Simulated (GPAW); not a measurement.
# TiPd₃: near-edge structure at the Ti K edge

TiPd₃, cubic, space group Pm3̄m (No. 221); a = 3.820 Å. The absorbing Ti atom has 12 Pd at 2.70 Å as nearest neighbours. GPAW gave the spectrum, with LDA and dipole transitions into the empty bands. One of the 16 atoms of the repeated cell carries a core hole, and the excited electron sits in the lowest empty state. The lines are broadened by a Gaussian of 0.94 eV full width that widens to 3.5 eV at 25 eV.

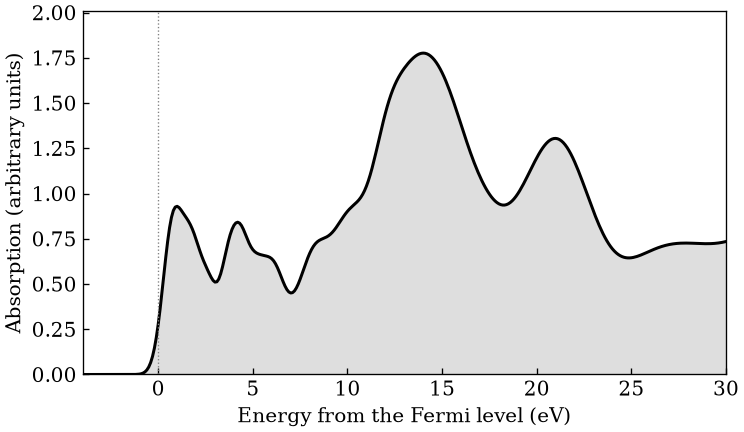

Since the electron starts in a 1s level, only empty states of p character at the Ti atom show. The strongest maximum lies 14.0 eV above the Fermi level; further maxima stand at 1.0 eV, 4.2 eV and 21.0 eV (52 %, 47 % and 73 % of its height). Quadrupole transitions into the 3d states, which add to the pre-edge, are left out. With holes 6.6 Å apart the shape may not be converged with the size of the cell.

Unless a measurement is named, the values are calculated.

Wall times of the underlying runs (GPAW, LDA, TiPd3, cutoff 430 eV), all on 4 MPI ranks of Arm Neoverse V1, shared host:

| run | atoms | k-mesh | spectrum's k-mesh | empty bands | core hole | wall time |
| --- | --- | --- | --- | --- | --- | --- |
| SCF | 4 | 7×7×7 | – | – | – | 9.6 s |
| core-level spectrum | 16 | 5×5×5 | 5×5×5 | 215 | XCH | 6 min |
